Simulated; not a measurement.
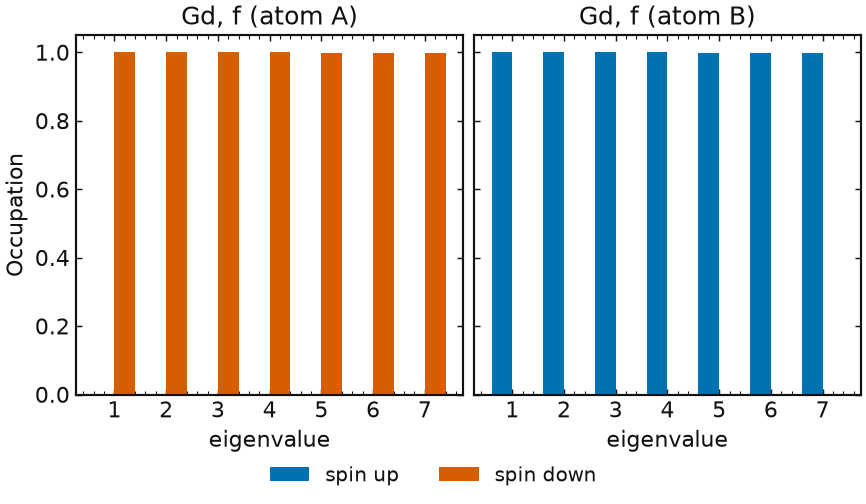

Eigenvalues of the local occupation matrix of the f shell, one panel for each unlike atom (Löwdin-orthogonalised atomic projectors).

The material is GdTl3, space group Pm-3m, 8 atoms in the cell, a database entry, rescaled.

DFT with r2SCAN, PAW plane waves, Ueff = 3.59 eV on Gd f, spin-polarised, 4×4×5 k mesh.

How many states of the shell are filled, counting eigenvalues over 0.6?

Counting eigenvalues over 0.6 as filled, Gd (atom A) has 7 filled f states (f⁷), 0 up and 7 down; the eigenvalues sum to 7.0; Gd (atom B) has 7 filled f states (f⁷), 7 up and 0 down; the eigenvalues sum to 7.0.

Spin-orbit coupling is left out, which matters for Tl and Gd.

Time and hardware: the run behind this (8 atoms in its input) took 7.3 min on one thread (processor not recorded). The program was a development build.
